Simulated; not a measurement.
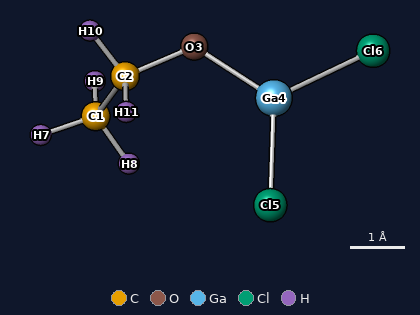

The starting structure (ball-and-stick view, seen at a tilt; atoms are numbered from 1 in the order of the input). Sticks mark near contacts.

# Molecular dynamics, with input and output: C2H5Cl2GaO (part 1 of 2)

- system: C2H5Cl2GaO
- method: RKS PBE-d3bjatm/def2-SVP

The geometry comes from this level: PBE0-D4/def2-TZVP. Figures and captions count atoms from 1; the log counts them from 0 in places.

## What the program printed
```
Functional definition: PBE
  name "PBE"
  cite "Perdew, Burke & Ernzerhof, Phys. Rev. Lett. 77, 3865 (1996) doi:10.1103/PhysRevLett.77.3865"
  parent pbe
  parameter kappa = 0.804
  parameter beta = 0.06672455060314922
  exchange = pbe_x(kappa = kappa, mu = beta*pi^2/3)
  correlation = pbe_c(beta = beta)
1494 factors; their error is unknown
mean field evaluation 1: about -81577.3406 eV, gradient 7.3e1 eV
mean field evaluation 2: about -81478.1775 eV, gradient 2.0e2 eV
mean field evaluation 4: about -81588.1341 eV, gradient 1.4e1 eV
mean field evaluation 8: about -81588.5409 eV, gradient 1.7e-1 eV
mean field evaluation 16: about -81588.4681 eV, gradient 1.6e-3 eV
mean field -81588.46805354 eV, -2998.3208983177 hartree, gradient 3.4e-5 eV, S^2 0.000000; 0 other end points of the search recorded, 0 dependent functions left out
the calculation of the forces begins
reference -81588.46809301 eV, -2998.3208997680 hartree; 45, 45 occupied and 90, 90 virtual orbitals, 1494 factors
md step     0: t =     0.00 fs  T =   272.7 K  F+E_penalty+E_count = -81588.73049382 eV  E_kin = 0.387780 eV  (30 SCF iters)
these checks for a lower state are left out or cut short: starts, cluster_reference, orbital_swaps, neighbouring_geometries, increment
1494 factors; their error is unknown
mean field -81588.46666550 eV, -2998.3208473081 hartree, gradient 2.0e-5 eV, S^2 0.000000; 0 other end points of the search recorded, 0 dependent functions left out
[... from here on the field's lines of each further geometry are left out, up to the last ...]
md step     1: t =     0.50 fs  T =   265.1 K  F+E_penalty+E_count = -81588.72892760 eV  E_kin = 0.376910 eV  (32 SCF iters)
md step     2: t =     1.00 fs  T =   249.8 K  F+E_penalty+E_count = -81588.71503533 eV  E_kin = 0.355160 eV  (32 SCF iters)
md step     3: t =     1.50 fs  T =   236.1 K  F+E_penalty+E_count = -81588.69569170 eV  E_kin = 0.335658 eV  (32 SCF iters)
md step     4: t =     2.00 fs  T =   216.9 K  F+E_penalty+E_count = -81588.67680234 eV  E_kin = 0.308378 eV  (32 SCF iters)
md step     5: t =     2.50 fs  T =   216.1 K  F+E_penalty+E_count = -81588.66159967 eV  E_kin = 0.307240 eV  (32 SCF iters)
md step     6: t =     3.00 fs  T =   219.6 K  F+E_penalty+E_count = -81588.65132848 eV  E_kin = 0.312180 eV  (32 SCF iters)
md step     7: t =     3.50 fs  T =   205.3 K  F+E_penalty+E_count = -81588.64661890 eV  E_kin = 0.291857 eV  (32 SCF iters)
md step     8: t =     4.00 fs  T =   202.1 K  F+E_penalty+E_count = -81588.64636928 eV  E_kin = 0.287346 eV  (32 SCF iters)
md step     9: t =     4.50 fs  T =   199.0 K  F+E_penalty+E_count = -81588.64906535 eV  E_kin = 0.282996 eV  (32 SCF iters)
md step    10: t =     5.00 fs  T =   192.6 K  F+E_penalty+E_count = -81588.65313380 eV  E_kin = 0.273912 eV  (32 SCF iters)
md step    11: t =     5.50 fs  T =   196.4 K  F+E_penalty+E_count = -81588.65704511 eV  E_kin = 0.279252 eV  (32 SCF iters)
md step    12: t =     6.00 fs  T =   194.7 K  F+E_penalty+E_count = -81588.65785698 eV  E_kin = 0.276781 eV  (32 SCF iters)
md step    13: t =     6.50 fs  T =   198.6 K  F+E_penalty+E_count = -81588.65368457 eV  E_kin = 0.282342 eV  (32 SCF iters)
md step    14: t =     7.00 fs  T =   193.6 K  F+E_penalty+E_count = -81588.64450061 eV  E_kin = 0.275265 eV  (32 SCF iters)
md step    15: t =     7.50 fs  T =   195.6 K  F+E_penalty+E_count = -81588.62917536 eV  E_kin = 0.278105 eV  (32 SCF iters)
md step    16: t =     8.00 fs  T =   171.6 K  F+E_penalty+E_count = -81588.61418893 eV  E_kin = 0.243976 eV  (32 SCF iters)
md step    17: t =     8.50 fs  T =   163.0 K  F+E_penalty+E_count = -81588.60988572 eV  E_kin = 0.231744 eV  (32 SCF iters)
md step    18: t =     9.00 fs  T =   156.6 K  F+E_penalty+E_count = -81588.61880271 eV  E_kin = 0.222629 eV  (31 SCF iters)
md step    19: t =     9.50 fs  T =   162.9 K  F+E_penalty+E_count = -81588.63842021 eV  E_kin = 0.231675 eV  (32 SCF iters)
the calculation of the forces begins
reference -81588.40523532 eV, -2998.3185897907 hartree; 45, 45 occupied and 90, 90 virtual orbitals, 1494 factors
1494 factors; their error is unknown
mean field evaluation 192: about -81588.4792 eV, gradient 1.8e-1 eV
mean field -81588.40519563 eV, -2998.3185883320 hartree, gradient 2.5e-5 eV, S^2 0.000000; 1 other end points of the search recorded, 0 dependent functions left out
the calculation of the forces begins
reference -81588.40523532 eV, -2998.3185897907 hartree; 45, 45 occupied and 90, 90 virtual orbitals, 1494 factors
md step    20: t =    10.00 fs  T =   178.7 K  F+E_penalty+E_count = -81588.66410839 eV  E_kin = 0.254123 eV  (31 SCF iters)
```

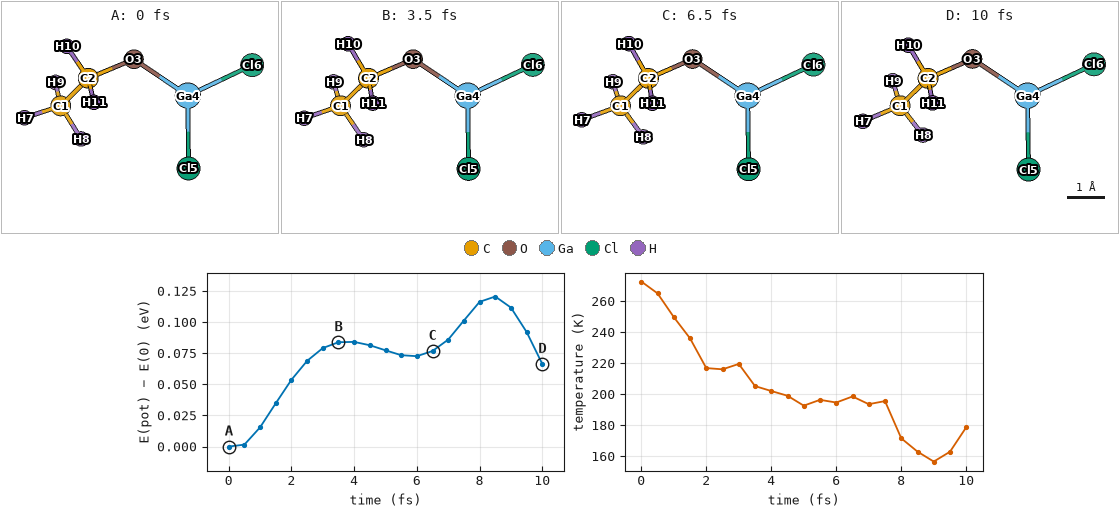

Frames of the molecular dynamics (ball-and-stick, seen at a tilt) above the curves, on which the letters mark them. The trajectory kept here has 21 frames over 10 fs. The temperature starts at 273 K, ranges from 157 to 273 K and averages 182 K over the second half. The potential energy ends 0.066 eV above its first value. After an unweighted best fit of the last frame on the first, the root-mean-square displacement is 0.07 Å, and H7 has moved furthest (0.13 Å).

```
Total energy: -81588.66414808 eV, -2998.3281046591 hartree
Atom 0 at    -0.071452    -1.413314     0.541537 Å, force     1.442674    -0.692702     0.835676 eV/Å
Atom 1 at     0.920535    -0.268734     0.315821 Å, force    -0.294550    -0.655856     0.032964 eV/Å
Atom 2 at     0.267788     0.963697     0.555197 Å, force    -0.270204     0.673487    -0.375846 eV/Å
Atom 3 at    -0.675256     1.782138    -0.729810 Å, force    -0.087837     0.200909    -0.156774 eV/Å
Atom 4 at    -0.710733     0.965102    -2.741300 Å, force     0.001517     0.076422     0.260648 eV/Å
Atom 5 at    -1.670461     3.649143    -0.298963 Å, force     0.146678    -0.322318    -0.039028 eV/Å
Atom 6 at     0.345354    -2.456129     0.430682 Å, force     0.016862     0.647890    -0.153642 eV/Å
Atom 7 at    -0.878919    -1.295477    -0.142522 Å, force    -1.252047     0.022398    -1.088250 eV/Å
Atom 8 at    -0.480333    -1.372186     1.561141 Å, force    -0.138395     0.166848     0.284339 eV/Å
Atom 9 at     1.715421    -0.270152     1.065207 Å, force     0.604965    -0.335759     0.326220 eV/Å
Atom 10 at     1.401767    -0.365434    -0.690556 Å, force    -0.169664     0.218681     0.073693 eV/Å
Dipole moment:     0.152144    -0.321685     0.075828 e Å
```

## Trajectory as extended XYZ (Å, eV, eV/Å), 19 of the 21 frames kept, from step=0 to step=20
```
11
Properties=species:S:1:pos:R:3:forces:R:3 step=0 time_fs=0.0 energy=-81588.73049 temperature=272.7
C    -0.0962   -1.3912    0.5687    0.1958   0.1404  -0.0427
C     0.8800   -0.2581    0.3549   -0.3247   0.0207   0.0247
O     0.2631    1.0071    0.5311    0.1717   0.1195   0.5164
Ga   -0.6585    1.7898   -0.7477   -0.1282   0.1037  -0.1465
Cl   -0.7240    0.9493   -2.6989   -0.0021  -0.2025  -0.4201
Cl   -1.6605    3.5991   -0.3253   -0.2143   0.3885   0.1072
H     0.4151   -2.3551    0.5047    0.2292  -0.5009  -0.0230
H    -0.8816   -1.3792   -0.1931   -0.3851   0.0116  -0.3787
H    -0.5651   -1.3126    1.5516   -0.2482   0.0292   0.4964
H     1.6880   -0.3093    1.0917    0.4436  -0.0426   0.3778
H     1.3397   -0.3399   -0.6378    0.2622  -0.0675  -0.5116
11
Properties=species:S:1:pos:R:3:forces:R:3 step=1 time_fs=0.5 energy=-81588.72893 temperature=265.1
C    -0.0935   -1.3927    0.5675   -0.4193   0.5438  -0.3487
C     0.8820   -0.2580    0.3524   -0.2480  -0.0600   0.1322
O     0.2638    1.0033    0.5326    0.0994   0.2199   0.4187
Ga   -0.6595    1.7893   -0.7469   -0.1149   0.0933  -0.1256
Cl   -0.7235    0.9502   -2.7012   -0.0008  -0.1862  -0.3860
Cl   -1.6607    3.6016   -0.3240   -0.1939   0.3509   0.1002
H     0.4030   -2.3498    0.5063    0.4638  -0.9058  -0.0983
H    -0.8980   -1.3748   -0.1996    0.0410   0.0011   0.0027
H    -0.5603   -1.3179    1.5514   -0.2620   0.0676   0.5093
H     1.6895   -0.3002    1.0954    0.3795  -0.0974   0.2813
H     1.3431   -0.3462   -0.6401    0.2553  -0.0272  -0.4856
11
Properties=species:S:1:pos:R:3:forces:R:3 step=2 time_fs=1.0 energy=-81588.71504 temperature=249.8
C    -0.0911   -1.3939    0.5660   -0.9457   0.8620  -0.5855
C     0.8837   -0.2576    0.3499   -0.1474  -0.1465   0.2309
O     0.2643    0.9996    0.5341    0.0241   0.3272   0.3237
Ga   -0.6604    1.7888   -0.7463   -0.1043   0.0850  -0.1072
Cl   -0.7229    0.9510   -2.7036    0.0006  -0.1694  -0.3507
Cl   -1.6610    3.6041   -0.3227   -0.1728   0.3122   0.0929
H     0.3931   -2.3470    0.5079    0.6372  -1.2145  -0.1704
H    -0.9144   -1.3694   -0.2064    0.4283  -0.0198   0.3381
H    -0.5562   -1.3237    1.5517   -0.2623   0.1057   0.4916
H     1.6913   -0.2909    1.0991    0.3055  -0.1542   0.1770
H     1.3468   -0.3519   -0.6429    0.2368   0.0124  -0.4403
11
Properties=species:S:1:pos:R:3:forces:R:3 step=3 time_fs=1.5 energy=-81588.69569 temperature=236.1
C    -0.0889   -1.3948    0.5645   -1.3626   1.0775  -0.7212
C     0.8854   -0.2573    0.3471   -0.0037  -0.2256   0.3529
O     0.2648    0.9960    0.5358   -0.0483   0.4286   0.2319
Ga   -0.6612    1.7884   -0.7456   -0.0959   0.0793  -0.0902
Cl   -0.7223    0.9519   -2.7059    0.0023  -0.1527  -0.3145
Cl   -1.6614    3.6066   -0.3215   -0.1513   0.2725   0.0851
H     0.3848   -2.3468    0.5084    0.7507  -1.4158  -0.2319
H    -0.9290   -1.3635   -0.2122    0.7406  -0.0443   0.6010
H    -0.5526   -1.3297    1.5535   -0.2402   0.1399   0.4289
H     1.6943   -0.2820    1.1036    0.1966  -0.2082   0.0351
H     1.3504   -0.3565   -0.6467    0.2118   0.0488  -0.3772
11
Properties=species:S:1:pos:R:3:forces:R:3 step=4 time_fs=2.0 energy=-81588.67680 temperature=216.9
C    -0.0867   -1.3954    0.5630   -1.6531   1.1525  -0.7816
C     0.8872   -0.2569    0.3445    0.1682  -0.3006   0.4763
O     0.2653    0.9927    0.5378   -0.1114   0.5185   0.1470
Ga   -0.6619    1.7880   -0.7447   -0.0895   0.0755  -0.0774
Cl   -0.7217    0.9527   -2.7081    0.0040  -0.1358  -0.2770
Cl   -1.6621    3.6092   -0.3203   -0.1298   0.2327   0.0774
H     0.3785   -2.3498    0.5084    0.7906  -1.4739  -0.2814
H    -0.9417   -1.3577   -0.2164    0.9873  -0.0685   0.7988
H    -0.5492   -1.3360    1.5561   -0.2054   0.1713   0.3423
H     1.6989   -0.2740    1.1086    0.0612  -0.2571  -0.1302
H     1.3539   -0.3606   -0.6512    0.1778   0.0853  -0.2943
11
Properties=species:S:1:pos:R:3:forces:R:3 step=6 time_fs=3.0 energy=-81588.65133 temperature=219.6
C    -0.0831   -1.3965    0.5597   -1.8883   0.8962  -0.6627
C     0.8908   -0.2560    0.3393    0.5150  -0.4511   0.6811
O     0.2659    0.9863    0.5417   -0.2291   0.6830  -0.0160
Ga   -0.6633    1.7872   -0.7429   -0.0832   0.0776  -0.0557
Cl   -0.7207    0.9545   -2.7124    0.0074  -0.1047  -0.2057
Cl   -1.6633    3.6145   -0.3182   -0.0866   0.1527   0.0619
H     0.3699   -2.3656    0.5077    0.6747  -1.1729  -0.3507
H    -0.9605   -1.3456   -0.2173    1.2793  -0.1188   0.9941
H    -0.5444   -1.3506    1.5641   -0.0845   0.2334   0.0879
H     1.7083   -0.2580    1.1179   -0.1899  -0.3579  -0.4418
H     1.3618   -0.3689   -0.6613    0.0853   0.1625  -0.0925
11
Properties=species:S:1:pos:R:3:forces:R:3 step=7 time_fs=3.5 energy=-81588.64662 temperature=205.3
C    -0.0819   -1.3971    0.5579   -1.8464   0.6110  -0.5169
C     0.8924   -0.2558    0.3364    0.6600  -0.5245   0.7703
O     0.2662    0.9832    0.5433   -0.2819   0.7543  -0.0892
Ga   -0.6640    1.7869   -0.7419   -0.0838   0.0826  -0.0530
Cl   -0.7202    0.9554   -2.7146    0.0087  -0.0890  -0.1686
Cl   -1.6640    3.6172   -0.3170   -0.0654   0.1130   0.0541
H     0.3678   -2.3777    0.5065    0.5421  -0.8570  -0.3677
H    -0.9658   -1.3397   -0.2140    1.3235  -0.1427   0.9988
H    -0.5424   -1.3576    1.5688   -0.0110   0.2583  -0.0571
H     1.7121   -0.2511    1.1213   -0.2845  -0.4042  -0.5673
H     1.3661   -0.3728   -0.6663    0.0387   0.1985  -0.0037
11
Properties=species:S:1:pos:R:3:forces:R:3 step=8 time_fs=4.0 energy=-81588.64637 temperature=202.1
C    -0.0808   -1.3976    0.5562   -1.7074   0.2477  -0.3616
C     0.8940   -0.2559    0.3336    0.7684  -0.5814   0.8484
O     0.2667    0.9803    0.5449   -0.3387   0.8267  -0.1567
Ga   -0.6647    1.7866   -0.7410   -0.0838   0.0870  -0.0505
Cl   -0.7198    0.9560   -2.7167    0.0099  -0.0730  -0.1303
Cl   -1.6647    3.6199   -0.3158   -0.0442   0.0734   0.0462
H     0.3667   -2.3918    0.5054    0.3843  -0.4738  -0.3747
H    -0.9676   -1.3344   -0.2084    1.3004  -0.1613   0.9452
H    -0.5408   -1.3639    1.5722    0.0513   0.2821  -0.1652
H     1.7153   -0.2446    1.1225   -0.3444  -0.4503  -0.6507
H     1.3697   -0.3754   -0.6703    0.0042   0.2229   0.0498
```

Time and hardware: the run behind this (11 atoms in its input) took 30 s of wall time on 4 threads of Intel Xeon Platinum 8488C. Launch command: `dft run in.yaml --threads 4 --pin off --events-out ev --progress --plain --max-ram 11315MiB`. The host was shared, so the time is rough. The program was a development build.
